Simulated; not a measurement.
## Run report: CH₅Si₂ (charge −1), single-point calculation

CH₅Si₂, charge −1, SMILES [SiH2]=[C-][SiH3], computed with RKS r2SCAN-D4/def2-TZVPPD.

The geometry is a minimum found at another level. The geometry comes from this level: PBE0-D4/def2-TZVPD.

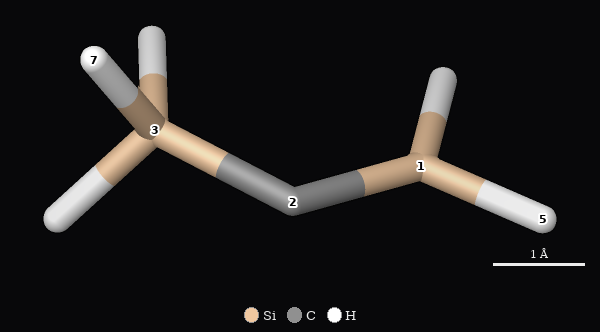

Fig. 1: The input geometry (stick view, seen at a tilt; atoms are numbered from 1 in the order of the input).

The input
```yaml
crystal:
  periodic: [false, false, false]
  atoms:
    - {symbol: Si, position_ang: [-0.496914, 1.265385, -1.022389]}
    - {symbol: C, position_ang: [0.354671, -0.193558, -0.954956]}
    - {symbol: Si, position_ang: [0.458640, -1.034828, 0.628437]}
    - {symbol: H, position_ang: [-1.230646, 2.046155, 0.050913]}
    - {symbol: H, position_ang: [-0.665783, 2.076212, -2.277050]}
    - {symbol: H, position_ang: [-0.104117, -2.438531, 0.599491]}
    - {symbol: H, position_ang: [1.879527, -1.260779, 1.095291]}
    - {symbol: H, position_ang: [-0.195388, -0.460045, 1.880253]}
basis:
  gaussian: {orbitals: "def2-TZVPPD.json"}
total_charge: -1
hamiltonian: {xc: r2scan, dispersion: d4}
```

Launch command:
```bash
dft run in.yaml --threads 2 --pin off --events-out ev --progress --plain --max-ram 4352MiB
```

Output
```
Functional definition: r2SCAN
  name "r2SCAN"
  cite "Furness, Kaplan, Ning, Perdew & Sun, J. Phys. Chem. Lett. 11, 8208 (2020) doi:10.1021/acs.jpclett.0c02405"
  cite "Furness, Kaplan, Ning, Perdew & Sun, J. Phys. Chem. Lett. 11, 9248 (2020) doi:10.1021/acs.jpclett.0c03077"
  parent r2scan
  parameter k0 = 0.174
  parameter k1 = 0.065
  parameter a1 = 4.9479
  exchange = r2scan_x(k0 = k0, k1 = k1, a1 = a1)
  correlation = r2scan_c
1079 factors; their error is unknown
mean field evaluation 1: about -16863.6856 eV, gradient 5.1e1 eV
mean field evaluation 2: about -16799.3210 eV, gradient 1.2e2 eV
mean field evaluation 4: about -16870.6102 eV, gradient 7.5e0 eV
mean field evaluation 8: about -16870.7675 eV, gradient 2.7e-1 eV
mean field evaluation 16: about -16870.7397 eV, gradient 7.0e-5 eV
mean field -16870.73969744 eV, -619.9882484828 hartree, gradient 7.0e-5 eV, S^2 0.000000; 0 other end points of the search recorded, 0 dependent functions left out
reference -16870.73971453 eV, -619.9882491108 hartree; 20, 20 occupied and 198, 198 virtual orbitals, 1079 factors
Total energy: -16870.79198476 eV, -619.9901700063 hartree
```

Results in brief

| quantity | value |
| --- | --- |
| outcome | converged |
| total energy | −16870.7920 eV |
| mean-field energy | −16870.7397 eV |
| dispersion energy | −0.0523 eV |
| SCF solution under orbital rotations | stable |
| hardware | 2 threads of Arm Neoverse V1, 95 GiB of memory available, shared host |
| wall time | 6.5 s (CPU time 12 s) |
| peak memory | 0.27 GiB |
